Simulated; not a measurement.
# CHAlB (doublet): trial inputs and their diagnosis

3 inputs are run for CHAlB (doublet) as typed; the log has to tell whether the result can be used and what must change.

Method: the settings change from run to run; program: unnamed code, Gaussian basis.

21 further runs of the same task are left out: 11 that didn't finish, 10 set aside as unsound or not needed. Runs told in other sessions of the task aren't counted.

### Step 1. What is computed

The geometry is a PBE0/def2-TZVP stationary point (not a proven minimum) of the parent state, kept for this charge and spin.

4 atoms, charge 0, spin multiplicity 2.

Atoms are counted from 1 here; the program's logs count them from 0.

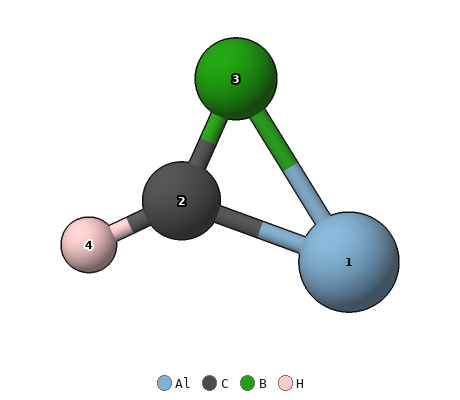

The structure; aluminium light blue, carbon dark grey, boron green, hydrogen pink; atoms are numbered from 1 in the order of the file.

### Step 2. Try 1

in.yaml reads:

```yaml
crystal:
  periodic: [false, false, false]
  atoms:
    - {symbol: Al, position_ang: [0.000000, 0.016173, 0.919434]}
    - {symbol: C, position_ang: [0.000000, 0.565027, -0.875065]}
    - {symbol: B, position_ang: [0.000000, -0.810360, -1.194541]}
    - {symbol: H, position_ang: [0.000000, 1.525932, -1.372524]}
basis:
  gaussian: {orbitals: cc-pVDZ}
magnetization: {spin_polarized: false, initial_magnetization: 1}
hamiltonian: {xc: r2scan}
correlation: {method: fic_mrcisd_q, electrons: outside_noble_gas, active_space: {window: {electrons: 3, orbitals: 3}}}
```

On the command line:

```console
dft run in.yaml --threads 1 --pin off --events-out ev --progress --plain --max-ram 2393MiB
```

Log:

```text
Error: invalid value for `correlation.active_space`: it starts from restricted Hartree–Fock orbitals; set hamiltonian.xc: hf without magnetization.spin_polarized
```

It took 0.03 s on 1 thread of Intel Xeon at 2.60GHz, shared host.

Diagnosis: The run was refused. An active space is asked on a functional's orbitals. Cure: start from Hartree-Fock.

### Step 3. Try 2

in.yaml reads:

```yaml
crystal:
  periodic: [false, false, false]
  atoms:
    - {symbol: Al, position_ang: [0.000000, 0.016173, 0.919434]}
    - {symbol: C, position_ang: [0.000000, 0.565027, -0.875065]}
    - {symbol: B, position_ang: [0.000000, -0.810360, -1.194541]}
    - {symbol: H, position_ang: [0.000000, 1.525932, -1.372524]}
basis:
  gaussian: {orbitals: cc-pVDZ}
magnetization: {spin_polarized: false, initial_magnetization: 1}
correlation: {method: ccsdtqp, electrons: valence}
scf: {lower_state_search: light}
output: {forces: true}
```

The command is unchanged.

Log:

```text
Error: YAML parse error: error: line 11 column 23: unknown variant `ccsdtqp`, expected one of mp2, rpa, ccsd, ccsd_t, bccd, bccd_t, ccsdt, ccsdt_q, ccsdt_q_b, ccsdtq, fci, sc_nevpt2, fic_nevpt4_sd, fic_mrcisd_q, fic_mrcisd_q_relaxed
  --> <input>:11:23
   |
 9 |   gaussian: {orbitals: cc-pVDZ}
10 | magnetization: {spin_polarized: false, initial_magnetization: 1}
11 | correlation: {method: ccsdtqp, electrons: valence}
   |                       ^ unknown variant `ccsdtqp`, expected one of mp2, rpa, ccsd, ccsd_t, bccd, bccd_t, ccsdt, ccsdt_q, ccsdt_q_b, ccsdtq, fci, sc_nevpt2, fic_nevpt4_sd, fic_mrcisd_q, fic_mrcisd_q_relaxed
12 | scf: {lower_state_search: light}
13 | output: {forces: true}
   |
```

It took 0.03 s on 1 thread of Intel Xeon at 2.60GHz, shared host.

What is wrong: The run was refused. The method's name isn't one that the program knows. Cure: name one from the list in the message.

### Step 4. Try 3

in.yaml reads:

```yaml
crystal:
  periodic: [false, false, false]
  atoms:
    - {symbol: Al, position_ang: [0.000000, 0.016173, 0.919434]}
    - {symbol: C, position_ang: [0.000000, 0.565027, -0.875065]}
    - {symbol: B, position_ang: [0.000000, -0.810360, -1.194541]}
    - {symbol: H, position_ang: [0.000000, 1.525932, -1.372524]}
basis:
  gaussian: {orbitals: def2-SVP}
magnetization: {spin_polarized: false, initial_magnetization: 1}
correlation: {active_space: {window: {electrons: 3, orbitals: 3}, states: [{multiplicity: 2, irrep: E1u, weights: [1]}]}}
```

Same command.

Log:

```text
Functional definition: HF
  name "HF"
  cite "Fock, Z. Phys. 61, 126 (1930) doi:10.1007/BF01340294"
  parent pbe
  exchange = exact_x
  correlation = 0
the irreps are read with x along [0.000, 1.000, 0.000], y along [0.000, 0.000, 1.000] and z along [1.000, 0.000, 0.000] of the geometry given
910 factors; integrals over basis functions are off by at most 2.0e-7 eV
mean field evaluation 1: about -8289.7957 eV, gradient 2.9e1 eV
mean field evaluation 2: about -8289.8438 eV, gradient 2.9e1 eV
mean field evaluation 4: about -8292.7247 eV, gradient 3.3e0 eV
mean field evaluation 8: about -8292.8201 eV, gradient 6.5e-1 eV
mean field evaluation 16: about -8292.7219 eV, gradient 3.0e0 eV
mean field evaluation 32: about -8293.0954 eV, gradient 9.5e-1 eV
mean field evaluation 64: about -8282.6579 eV, gradient 2.4e1 eV
mean field evaluation 96: about -8292.8957 eV, gradient 2.9e-3 eV
mean field evaluation 128: about -8291.9425 eV, gradient 8.5e-2 eV
mean field evaluation 160: about -8292.8281 eV, gradient 1.4e-4 eV
mean field -8293.10326639 eV, -304.7659237727 hartree, gradient 3.2e-6 eV, S^2 0.750000; 9 other end points of the search recorded, 0 dependent functions left out
reference -8293.10326639 eV, -304.7659237727 hartree; 13, 12 occupied and 38, 39 virtual orbitals, 910 factors
Error: the irrep E1u is not accepted for these orbitals, which take A', A'', or 1 to 2
```

Run time: 2.5 s. Hardware: 1 thread of Intel Xeon at 2.60GHz, shared host.

**Diagnosis.** The run stopped with an error. The symmetry label isn't among those of the (sub)group in which the program labels its orbitals. Fix: name an irrep that the log lists.

### Step 5. How the runs ended

```
try                  level                ended                                                                                            cause    time
  1  MRCISD+Q(3,3)/cc-pVDZ              refused                                              an active space is asked on a functional's orbitals  0.03 s
  2      'ccsdtqp'/cc-pVDZ              refused                                               the method's name isn't one that the program knows  0.03 s
  3   CASSCF(3,3)/def2-SVP  stopped by an error  the symmetry label isn't among those of the (sub)group in which the program labels its orbitals   2.5 s
```

2 refused, 1 stopped by an error.
